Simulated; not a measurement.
# YBrO bilayer: simulated valence spectra at two photon energies

YBrO bilayer, with a = 3.833 Å in the plane. An r²SCAN calculation by the program (a plane-wave cutoff of 500 eV and 12 × 12 × 1 k-points). Each shell's density of states is weighted with its atomic cross section and its angular factor (linearly polarised light, analyser at 30°) and broadened (Gaussian of 0.15 eV, Lorentzian of 0.05 eV growing by 0.05 eV per eV of depth). Atoms further below the surface count less.

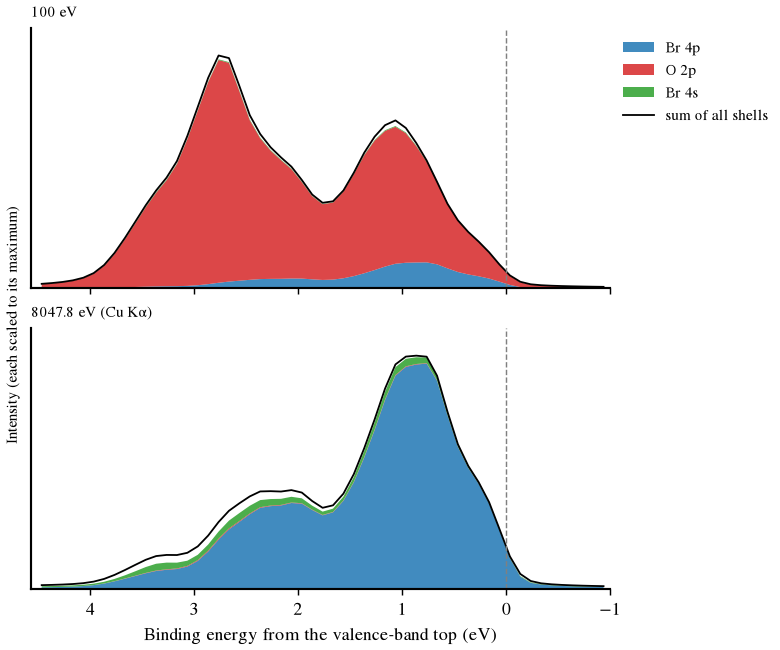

At 100 eV the plotted intensity is mainly O 2p (89 %). At 8047.8 eV the plotted intensity is mostly Br 4p (89 %). The share of Br 4p grows the most on going to the higher photon energy. Between 100 and 8047.8 eV the cross section per electron falls by a factor of 3.0 × 10⁶ for O 2p and of 3200 for Br 4p. Other strong lines lie outside the plot: Br 4s at 13.4 eV (with 8047.8 eV photons) and Y 4p at 21.1 eV (with 8047.8 eV photons). Deeper filled states (mostly O 2s, near 16.7 eV) aren't shown.

Measured spectra hold satellites and a background too, and their peaks are shifted by self-energy effects.

Measured cost: 53 s on 4 threads of Arm Neoverse V1, shared host (SCF, states at listed k-points, fields at the nuclei and DOS, r2SCAN, YBrO, 12 atoms, k-mesh 12×12×1, cutoff 500 eV).
